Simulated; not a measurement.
# CaSi2(001) (R-3m bulk, slab 15 Å thick): relaxation and tunnelling images, part 2 of 2

Aim: relax CaSi2(001) (R-3m bulk, slab 15 Å thick), then simulate its STM images at several biases.

DFT PBE, scalar-relativistic, plane waves, PAW. Earlier steps stand in the parts before.

## (3) Densities by energy window

The windows are in eV from the zero of bias; a denser mesh resolves them.

input.yaml reads:

```yaml
crystal:
  lattice:
    - [3.83826147, 0.0, 0.0]
    - [-1.91913073, 3.32403194, 0.0]
    - [0.0, 0.0, 34.8799322882]
  atoms:
    - { symbol: Si, position: [0.0, 0.0, 0.2866978043] }
    - { symbol: Ca, position: [0.6666666663, 0.3333333329, 0.3486661802] }
    - { symbol: Si, position: [0.3333333329, 0.6666666666, 0.410634556] }
    - { symbol: Si, position: [0.6666666663, 0.3333333329, 0.4380316241] }
    - { symbol: Ca, position: [0.3333333329, 0.6666666666, 0.5002680769] }
    - { symbol: Si, position: [0.0, 0.0, 0.5623160354] }
    - { symbol: Si, position: [0.3333333329, 0.6666666666, 0.5895381487] }
    - { symbol: Ca, position: [0.0, 0.0, 0.6536829659] }
    - { symbol: Si, position: [0.6666666663, 0.3333333329, 0.7151678587] }
basis:
  ecutwfc: 420.0
  fft_grid_basis: typed
kpoints:
  mp_grid: { grid: [21, 21, 1] }
hamiltonian:
  xc: pbe
  pseudopotentials: { kind: paw }
scf:
  occupations: { method: gaussian, width: 0.1 }
output:
  forces: true
  eigenvalues: true
  band_densities:
    - { e_range: [-2.0, -1.0] }
    - { e_range: [-1.0, -0.5] }
    - { e_range: [-0.5, -0.25] }
    - { e_range: [-0.25, 0.0] }
    - { e_range: [0.0, 0.25] }
    - { e_range: [0.25, 0.5] }
    - { e_range: [0.5, 1.0] }
    - { e_range: [1.0, 1.5] }
  band_residual_tolerance: 1.0e-05
  write_potential: true
  elf: true
  write_density: true
  volumetric_format: npy
efield:
  axis: 3
  dipole_correction: true
  ramp_width: 0.04
checkpoint:
  read: start.run
  write: ck
  compress: false
  write_wavefunctions: false
  write_every: 100000
```

Launch:

```
> dft run input.yaml --threads 1 --pin off --max-ram 2211MiB --backend cpu --events-out ev --progress --plain --runs-dir out
```

Output:

```text
Warning: RAYON_NUM_THREADS=1 ignored (pool sized by the plan → 1); use --threads N
Engine: dft, aarch64-unknown-linux-gnu
Pseudopotentials: kind: paw
Pseudopotential: Si, paw, valence charge 4, recommended cutoff 420 eV (normal), Si.paw
Pseudopotential: Ca, paw, valence charge 10, recommended cutoff 420 eV (normal), Ca.paw
Functional definition: PBE
  parameter kappa = 0.804
  parameter beta = 0.06672455060314922
  exchange = pbe_x(kappa = kappa, mu = beta*pi^2/3)
  correlation = pbe_c(beta = beta)
Crystal: 9 atoms, lattice volume = 445.016 Å³
Basis set: ecut = 420 eV, 8685 PW (Γ), exchange–correlation on 54×54×480 points (8 copies of the dense FFT grid, shifted against one another)
Bands: 36, of which v1, the nominal top of the filled ones, is band 27 counted from 1 (26 counted from 0)
Symmetry: 6 space group operations
Space group: P3m1 (ITA 156), of the structure as read, at distance tolerance 7.6e-5 Å
k-points: 48 of 441 (time reversal used)
Non-local potential: Si, projectors of the file, l = 0: 2, l = 1: 2, l = 2: 2
Non-local potential: Ca, projectors of the file, l = 0: 3, l = 1: 2, l = 2: 2
PAW form: soft (Blöchl's): semilocal exchange-correlation on the pseudo side does not see the compensation charge
PAW one-centre angular grid: Si, 110 points (default); XC on 64 Gauss nodes
PAW one-centre angular grid: Ca, 110 points (default); XC on 64 Gauss nodes
Initial density: read from a saved state, or passed on in memory by an earlier SCF of this step, an earlier step, the calling program or the single point that the run made first
Stability of the state it starts from, as read at its close in the unpolarized treatment: not read negative (Ritz values of 1 − χ₀K, real part plus size of imaginary part, from 1.2 to 1.9, by its mixing steps under the symmetry group of the SCF that read it)
Initial wavefunctions: pseudopotential atomic-orbital guess
Functional: x = pbe(κ = 0.804, μ = 0.2195149727645171), c = pbe(β = 0.06672455060314922)
iter 1 solved again at ethr=3.14e-5 eV; its pass at ethr=3.10e-3 eV (dr2=1.69e-2 eV) is discarded
SCF iter   1: F=—  HF=-9263.997996 eV  |F-HF|=—  |Δ(HF+E_count)|=         —  Δρ=9.64e-4  dr2=2.96e-2  ethr=3.14e-5  p=-0.000 e·Å  D=-1.10e-4 V/Å  ΔV_dip=0.00 eV  dr2_dipole=2.53e-5  V_vac-E_F(+/−)=5.30/5.30 eV  ⟨swp⟩=2.9  Hψ=15129  notcnv=0
efield: sawtooth ramp at fractional position 0.9800 (handed on by an earlier solve), width 0.0400; the density the first Hamiltonian is built on has a dipole p = -0.000 e·Å; the dipole correction subtracts the counter field D = -1.10e-4 V/Å, which shifts the + side's vacuum level by +0.00 eV against the − side's; the planar-averaged density in the ramp window peaks in size at 1.2e-7 e/Å³
eigensolver tolerance schedule calibrated: the retry pair's looser diagonalisation under-reported the residual by θ = 0.43 (0.21/decade); ethr = c·dr2/N_el runs at the constant in force after the calibration composes with the one it found (an armed cap, an earlier calibration), c = 2.2e-2
preconditioner: auto → LDOS  [metal: Δε(μ)=0.006 eV  Ē_g=5.627 eV  σ=0.100 eV  W_gap=0.03  n_scr=38 (ndim 8)  ℏωp=9.6 eV  f_vac=0.458  D(μ)=7.89/eV (n_scr^D=18)  β→1.0]
SCF iter   2: F=—  HF=-9263.994218 eV  |F-HF|=—  |Δ(HF+E_count)|=   3.78e-3  Δρ=5.17e-4  dr2=2.25e-3  ethr=1.19e-5  p=-0.000 e·Å  D=-1.33e-4 V/Å  ΔV_dip=0.00 eV  dr2_dipole=8.16e-5  V_vac-E_F(+/−)=5.34/5.34 eV  ⟨swp⟩=2.0  Hψ=2323  notcnv=0
SCF iter   3: F=—  HF=-9263.994258 eV  |F-HF|=—  |Δ(HF+E_count)|=   4.03e-5  Δρ=1.11e-4  dr2=2.85e-4  ethr=9.10e-7  p=-0.000 e·Å  D=-1.30e-4 V/Å  ΔV_dip=0.00 eV  dr2_dipole=1.29e-7  V_vac-E_F(+/−)=5.33/5.33 eV  ⟨swp⟩=2.2  Hψ=2732  notcnv=0
SCF iter   4: F=—  HF=-9263.994333 eV  |F-HF|=—  |Δ(HF+E_count)|=   7.47e-5  Δρ=4.24e-5  dr2=2.43e-5  ethr=1.15e-7  p=-0.000 e·Å  D=-1.30e-4 V/Å  ΔV_dip=0.00 eV  dr2_dipole=9.45e-7  V_vac-E_F(+/−)=5.34/5.33 eV  ⟨swp⟩=2.1  Hψ=2756  notcnv=0
SCF iter   5: F=—  HF=-9263.994264 eV  |F-HF|=—  |Δ(HF+E_count)|=   6.94e-5  Δρ=1.18e-5  dr2=1.32e-6  ethr=9.80e-9  p=-0.000 e·Å  D=-1.29e-4 V/Å  ΔV_dip=0.00 eV  dr2_dipole=2.41e-8  V_vac-E_F(+/−)=5.34/5.33 eV  ⟨swp⟩=2.3  Hψ=3035  notcnv=0
SCF iter   6: F=—  HF=-9263.994264 eV  |F-HF|=—  |Δ(HF+E_count)|=   1.28e-7  Δρ=3.92e-6  dr2=2.41e-7  ethr=5.35e-10  p=-0.000 e·Å  D=-1.28e-4 V/Å  ΔV_dip=0.00 eV  dr2_dipole=9.12e-10  V_vac-E_F(+/−)=5.34/5.33 eV  ⟨swp⟩=3.5  Hψ=3653  notcnv=0
SCF iter   7: F=-9263.994264 eV  HF=-9263.994264 eV  |F-HF|=3.46e-8  |Δ(HF+E_count)|=   8.32e-8  Δρ=1.72e-6  dr2=7.21e-8  ethr=4.04e-11  p=-0.000 e·Å  D=-1.27e-4 V/Å  ΔV_dip=0.00 eV  dr2_dipole=7.40e-10  V_vac-E_F(+/−)=5.34/5.33 eV  ⟨swp⟩=23.1  Hψ=16105  notcnv=0
SCF 1 converged in 7 iterations: F = -9263.994264 eV  dr2 = 7.21e-8
NSCF: frozen V_eff on 20 k-points
efield: sawtooth ramp at fractional position 0.9800 (kept from the solve that this one continues, or follows in the run), width 0.0400; the density the first Hamiltonian is built on has a dipole p = -0.000 e·Å; the dipole correction subtracts the counter field D = -1.27e-4 V/Å, which shifts the + side's vacuum level by +0.00 eV against the − side's; the planar-averaged density in the ramp window peaks in size at 1.2e-7 e/Å³
WARN: The output density's exchange-correlation potential varies sharply where the density is thin. Do not read a vacuum level from v_tot or v_xc, or from such a field of the output density. On a cell that repeats whose density bears no net charge and no dipole along the vacuum's axis use v_es (v_loc + v_h of the components); under efield.dipole_correction with no amplitude use v_es + v_field, which holds any external_charges[].barrier, or the levels of the report's work_function block, which leave it out; under a non-zero efield.amplitude the vacuum is tilted and has no level; on a cell that repeats and bears such a dipole with no correction it is tilted too, and efield.dipole_correction with no amplitude gives each side of its ramp a level where efield: is served; in a cell that repeats whose density bears a net charge (total_charge, or a fill off its count) it is curved and has none; of a slab under crystal.periodic whose density bears no net charge use v_es, which has a level on each side, short of where the two are joined; of another it falls or rises all the way out and has none; of a slab beside external_charges read slab_vacuum_level instead, which it has where they leave it neutral. The grid or the basis barely resolves most such structure, and the values can differ between equally converged runs; as a rule a tighter scf.convergence.dr2_threshold does not remove it. Where the density itself ripples (under the LDA too) a higher basis.ecutwfc lessens it. The files hold the spikes' plane waves up to the density's cutoff. Files: v_tot_of_output_density and the like, and their columns of v_z.tsv (output.write_potential); v_xc_of_output_density and the like, and their columns of v_comp_z.tsv (output.write_potential_components). Measured: with its Gaussian average of σ = 0.25 Å subtracted twice, the exchange-correlation potential is over 0.1 eV at 3 of the grid points where the equally averaged density (valence and model cores) is under 1e-3 e/Å³, and 0.153 eV at the most among them, at an averaged density of 7.7e-10 e/Å³. The input density's (outcome.potential() and, of a run that writes arrays, v_tot and v_xc) is over 0.1 eV, so measured, at 4 points of its own thin density, 0.121 eV at the most. See output.write_potential in the manual, Limitations
SCF converged after 7 iterations
Free energy (F): -9263.994264 eV
Harris-Foulkes:  -9263.994264 eV  (|F-HF|=3.46e-8)
Internal energy: -9263.954592 eV  (E = F + TS)
E sigma→0 (E₀):  -9263.974428 eV
Entropy (-TS):   -0.039672 eV (-4.408 meV/atom)
Fermi energy:    0.352863 eV
Dipole field:    D = -0.000151 V/Å  (p = -0.000372 e·Å, saw-weighted, corrected)
Work function:   Φ+ = 5.3376 eV   Φ− = 5.3323 eV
Levels:          The Fermi level and band energies are counted from a zero that moves with the ramp; work functions are not
--- Per-component energies (eV) ---
  E_band       = -733.578407
  E_kinetic    = 1062.994430
  E_local      = -38040.528454  (includes V_loc(G=0)·N_el)
  E_nonlocal   = 345.877000
  E_hartree    = 18444.845216
  E_xc         = -736.753766
  E_vxc        = -785.585528  (∫ρ·V_xc dr)
  E_paw        = -5649.104996  (= ΣΔE_a)
  E_vpaw       = -205.982951  (= ΣTr[D̂ρ^β])
  E_aug_tail   = 0.000023  (compensation charges beyond the density's cutoff)
  E_efield     = 0.000000  (sawtooth field / dipole correction)
  E_vefield    = 0.000188  (∫n·V_field dr)
  E_ewald      = 15308.715955
  E_smearing   = -0.039672  (= −TS)
  E_closure    = 0.000000  (closes the sum)
  Σ components = -9263.994264   (vs F -9263.994264, Δ=0.00e0)
--- Forces (eV/Å), atoms counted from 1 ---
  atom   1  Si    -0.00000000     0.00000000    -0.02875128
  atom   2  Ca    -0.00000000     0.00000000    -0.18389469
  atom   3  Si     0.00000000     0.00000000     0.13718012
  atom   4  Si    -0.00000000    -0.00000000     0.08536565
  atom   5  Ca    -0.00000000     0.00000000    -0.00960753
  atom   6  Si    -0.00000000     0.00000000    -0.00432554
  atom   7  Si     0.00000000    -0.00000000     0.02023097
  atom   8  Ca     0.00000000    -0.00000000    -0.06807449
  atom   9  Si     0.00000000    -0.00000000     0.05188524
  max |Σ_I F_I| component: 8.47e-6 eV/Å
--- Band table (eV; the first three rows and the last of 48) ---
  k-point 0: bands = ["-40.5159", "-40.3506", "-40.2948", "-21.5535", "-21.5076", "-21.5076", "-21.4030", "-21.3576", "-21.3187", "-21.3187", "-21.2663", "-21.2663", "-10.5637", "-10.4160", "-7.0118", "-7.0051", "-4.9221", "-4.1626", "-1.6899", "-1.0657", "-0.3395", "-0.3395", "-0.1731", "-0.1731", "-0.0638", "1.1844", "1.5054", "2.2141", "2.3321", "2.3321", "2.4984", "2.4984", "2.8326", "2.8326", "3.2004", "3.3620"]
  k-point 1: bands = ["-40.5157", "-40.3504", "-40.2945", "-21.5528", "-21.5109", "-21.5084", "-21.4024", "-21.3570", "-21.3219", "-21.3194", "-21.2696", "-21.2671", "-10.5364", "-10.3898", "-6.9891", "-6.9827", "-4.8978", "-4.1486", "-1.6600", "-1.0516", "-0.5734", "-0.4702", "-0.3935", "-0.2352", "-0.0532", "1.1558", "1.6664", "2.2113", "2.3569", "2.3807", "2.4421", "2.4934", "2.7422", "2.8548", "3.3011", "3.3079"]
  k-point 2: bands = ["-40.5148", "-40.3496", "-40.2937", "-21.5509", "-21.5204", "-21.5106", "-21.4006", "-21.3551", "-21.3313", "-21.3216", "-21.2792", "-21.2693", "-10.4547", "-10.3113", "-6.9220", "-6.9159", "-4.8271", "-4.1109", "-1.5721", "-1.1961", "-1.1062", "-0.9098", "-0.5389", "-0.3986", "-0.0256", "1.0487", "1.8411", "2.0437", "2.0908", "2.3945", "2.4688", "2.5116", "2.6382", "2.9185", "3.3078", "3.5210"]
  k-point 47: bands = ["-40.5017", "-40.3365", "-40.2806", "-21.6084", "-21.6083", "-21.5207", "-21.4190", "-21.4176", "-21.3720", "-21.3674", "-21.3670", "-21.3255", "-7.2676", "-7.2444", "-7.2152", "-7.1491", "-5.3602", "-5.3545", "-3.9358", "-3.8999", "-1.5995", "-1.5549", "-1.5287", "-1.2553", "-0.7233", "-0.6976", "-0.4920", "-0.4811", "0.5222", "0.5229", "1.0846", "1.1135", "3.2360", "3.2571", "3.3234", "3.7047"]
--- Band densities, each state counted as filled ---
  window                                       electrons  max residual (eV)  cut levels
  e_range: [-2, -1]                             6.290249             3.5e-9           0
  e_range: [-1, -0.5]                           2.158730             3.5e-9           0
  e_range: [-0.5, -0.25]                        1.147392             3.5e-9           0
  e_range: [-0.25, 0]                           2.013605             6.0e-9           0
  e_range: [0, 0.25]                            1.541950             2.1e-6           0
  e_range: [0.25, 0.5]                          0.544218             3.4e-6           0
  e_range: [0.5, 1]                             2.417234             3.5e-6           0
  e_range: [1, 1.5]                             3.133787             3.5e-6           0
```

It took 4.4 min on 1 thread of Arm Neoverse N1, shared host; peak memory 0.86 GiB.

From the log: work function 5.34 eV.

band_densities.tsv:

```
# window	n_electrons	max_residual_ev	n_cut_levels
# fermi_ev = 0.352863
# range_zeros_ev = 0.352863
# range_zeros_ev: from where a range's energies are measured, in spin up and in spin down where the run solves two channels
e_range_-2_-1	6.290249	3.524e-9	0
e_range_-1_-0.5	2.158730	3.506e-9	0
e_range_-0.5_-0.25	1.147392	3.456e-9	0
e_range_-0.25_0	2.013605	5.999e-9	0
e_range_0_0.25	1.541950	2.079e-6	0
e_range_0.25_0.5	0.544218	3.360e-6	0
e_range_0.5_1	2.417234	3.528e-6	0
e_range_1_1.5	3.133787	3.517e-6	0
```

## (4) Tersoff–Hamann images

The STM signal is simulated in the Tersoff–Hamann approximation, with heights counted from the topmost nucleus.

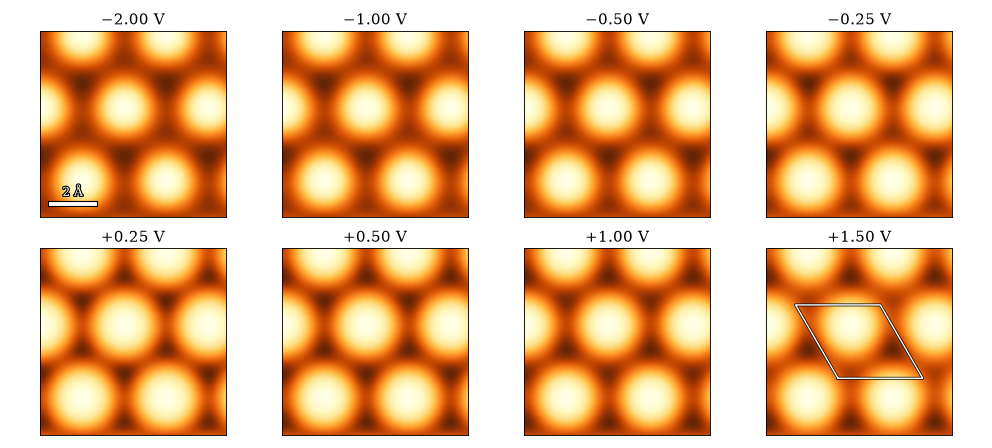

Constant-current images of CaSi2(001) (R-3m bulk, slab 15 Å thick) at 8 sample biases, each on its own colour scale; the last shows the surface cell.

> How do the images change with bias?

```json
{"bias": "−2.00 V", "set point (e/Å³)": "1.3 × 10⁻⁴", "corrugation": "27 pm", "brightest over": "top Si atoms"}
{"bias": "−1.00 V", "set point (e/Å³)": "1.1 × 10⁻⁴", "corrugation": "33 pm", "brightest over": "top Si atoms"}
{"bias": "−0.50 V", "set point (e/Å³)": "8.6 × 10⁻⁵", "corrugation": "39 pm", "brightest over": "top Si atoms"}
{"bias": "−0.25 V", "set point (e/Å³)": "4.9 × 10⁻⁵", "corrugation": "56 pm", "brightest over": "top Si atoms"}
{"bias": "+0.25 V", "set point (e/Å³)": "2.5 × 10⁻⁵", "corrugation": "75 pm", "brightest over": "top Si atoms"}
{"bias": "+0.50 V", "set point (e/Å³)": "3.2 × 10⁻⁵", "corrugation": "64 pm", "brightest over": "top Si atoms"}
{"bias": "+1.00 V", "set point (e/Å³)": "5.3 × 10⁻⁵", "corrugation": "54 pm", "brightest over": "top Si atoms"}
{"bias": "+1.50 V", "set point (e/Å³)": "8.2 × 10⁻⁵", "corrugation": "53 pm", "brightest over": "top Si atoms"}
```

The slab has states at the Fermi level, though not all of them need reach the top face. Its work function (top face) is 5.34 eV.

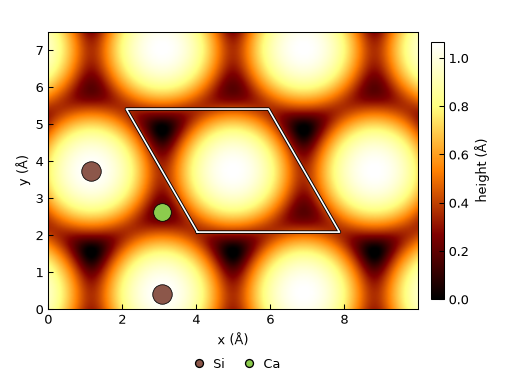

Constant-current image at a set point of 6.8 × 10⁻⁴ e/Å³, bias −0.25 V (filled states); exposed atoms are drawn over one corner and one cell is outlined.

The brightest spots lie over the top Si atoms; the darkest points are over hollow sites. The corrugation is 1.1 Å at a mean tip height of 2.4 Å.

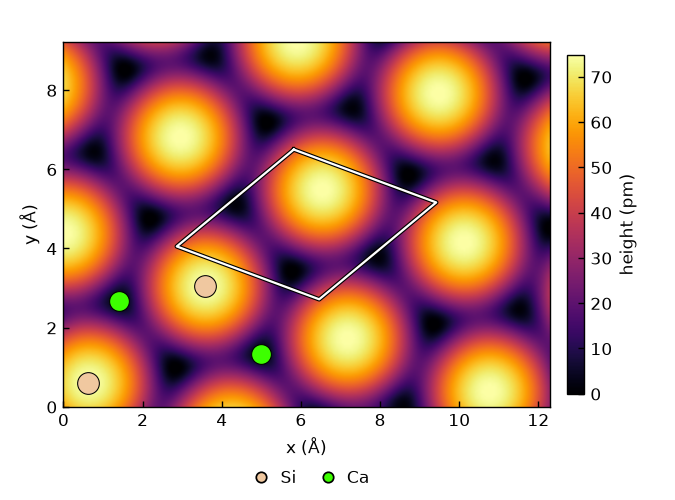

Constant-current image at a set point of 2.5 × 10⁻⁵ e/Å³, bias +0.25 V (empty states); exposed atoms are drawn over one corner and one cell is outlined.

The brightest spots lie over the top Si atoms; the darkest points are over hollow sites. The corrugation is 75 pm at a mean tip height of 3.4 Å.

## (5) More from the same densities

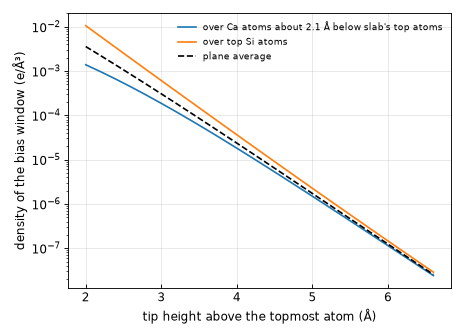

Approach curves over CaSi2(001) (R-3m bulk, slab 15 Å thick) at a sample bias of −0.50 V.

> How fast does the current decay, and what apparent barrier height does that imply?

Near 4 Å the plane average falls as exp(−2.60 z/Å), a factor of 13 per ångström, which gives an apparent barrier of 6.4 eV (0.952 eV Å² times the slope squared). The vacuum level lies 5.34 eV above zero bias.

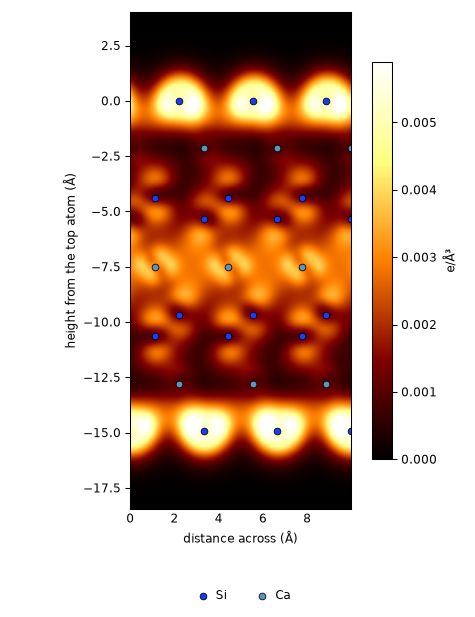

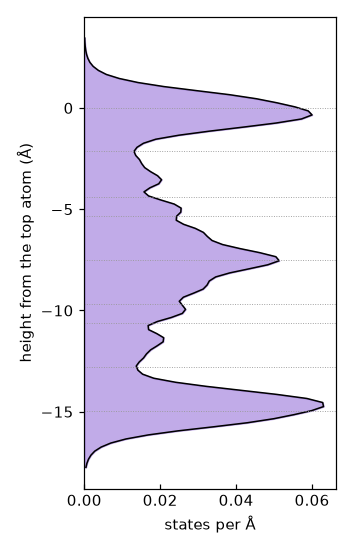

Density of all states between +0.25 and +0.50 eV from the Fermi level in CaSi2(001) (R-3m bulk, slab 15 Å thick): side view, averaged along the second cell vector, and its sum over planes (dotted lines mark the atomic planes).

The density is that of the smooth PAW orbitals, smoothed near the nuclei.

> How is this energy window spread over the atomic planes?

The window holds 0.54 states per cell. Shares by plane, top to bottom: Si 20 %, Ca 7 %, Si 6 %, Si 8 %, Ca 17 %, Si 8 %, Si 5 %, Ca 7 %, Si 22 %. 

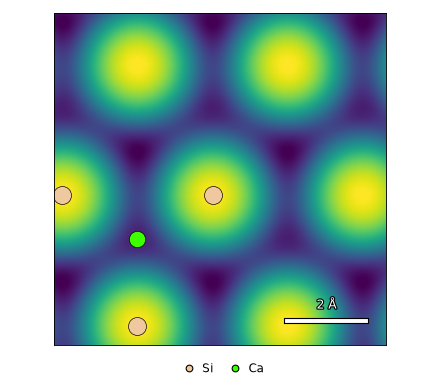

Map of the apparent barrier height, 0.952 eV Å² × (d ln I/dz)², 3.8 Å above CaSi2(001) (R-3m bulk, slab 15 Å thick) at −0.25 V; lighter colours are higher.

> Where is the apparent barrier highest and lowest, and over what range?

It is highest, 8.1 eV, over the top Si atoms, and lowest, 5.5 eV, over hollow sites. The vacuum level lies 5.34 eV above zero bias.

## (6) What came out

What follows sums up all 2 parts.

```
                            quantity         value
             work function, top face       5.34 eV
         gap of the slab on its mesh  none (metal)
corrugation at −0.25 V, tip 2.4 Å up         1.1 Å
corrugation at +0.25 V, tip 3.4 Å up         75 pm
```

At −0.25 V the brightest spots lie over the top Si atoms; the darkest points are over hollow sites. At +0.25 V the brightest spots lie over the top Si atoms; the darkest points are over hollow sites. The model has an s-wave tip and no tip-sample forces.
